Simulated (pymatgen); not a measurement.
# CaC₂ seen with X-rays and with neutrons

CaC₂ in the triclinic space group P1̄; a = 3.856 Å, b = 3.972 Å, c = 7.263 Å, α = 81.5°, β = 86.8° and γ = 62.4° (computed by DFT). Both patterns were computed from this one structure by kinematic theory, for Mo Kα radiation (0.7107 Å) and neutrons of 1.909 Å (nuclear scattering alone). The axis d doesn’t depend on the wavelength, so lines of the same planes stand at the same place.

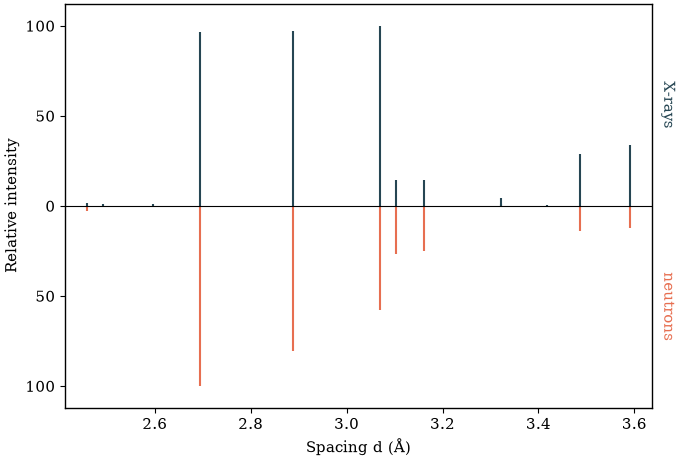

In the range that both cover, (101) (d = 3.069 Å) is the strongest line with X-rays and (012) (d = 2.695 Å) with neutrons. (101) goes from 100 % with X-rays to 58 % with neutrons. X-rays scatter from electrons, so Ca with 20 of them outweighs C with 6, and the atoms' scattering falls off towards small d. Neutrons scatter from nuclei, without such a fall-off, and with scattering lengths that have nothing to do with the number of electrons: 4.7 fm for Ca and 6.6 fm for C. The X-ray pattern was computed with the atoms at rest, the neutron pattern with B factors of 1.3 to 1.4 Å². Both patterns are scaled to their strongest line in the range shown; lines under about 0.5 % are missing. The structure is taken as given: this run doesn't tell whether it is the form that the compound takes at room conditions.

Run times and hardware (pymatgen, CaC2), all on 1 thread of Arm Neoverse V2, shared host:

| run | wall time |
| --- | --- |
| X-ray powder pattern | 1.2 s |
| neutron powder pattern | 1.2 s |
